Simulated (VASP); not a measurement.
# Electron bands of Bi₄Te₃, by element

Pilsenite (Bi₄Te₃) in the trigonal space group R3̄m; a = 4.413 Å and c = 40.984 Å. An LDA calculation by VASP (7 × 7 × 7 k-points). The size of the dots shows how much of each state lies on each element, as shares of the weight projected on atoms.

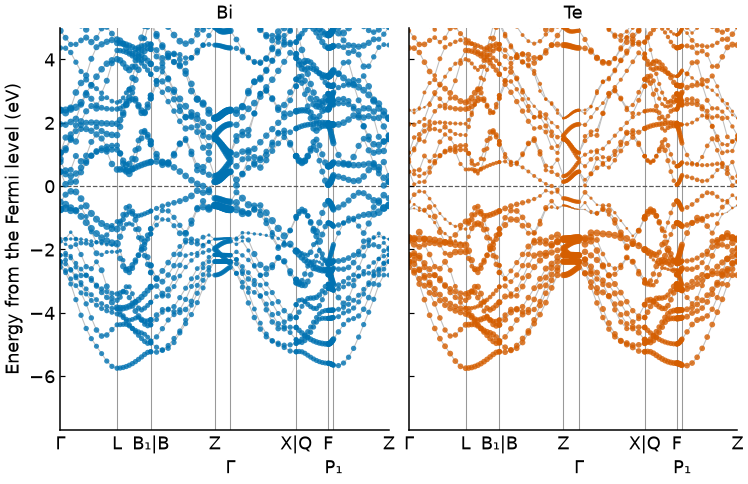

Within 0.3 eV of the Fermi level the states on these lines have 71 % of their weight on Bi and 29 % on Te. The run leaves out spin–orbit coupling, which for Bi and Te splits and shifts bands noticeably.

Cost of the run (VASP, SCF and bands, LDA, Bi4Te3, 7 atoms, k-mesh 7×7×7, cutoff 400 eV): 2.5 min of wall time on 4 MPI ranks of AMD EPYC 9R45 (Zen 5), shared host.
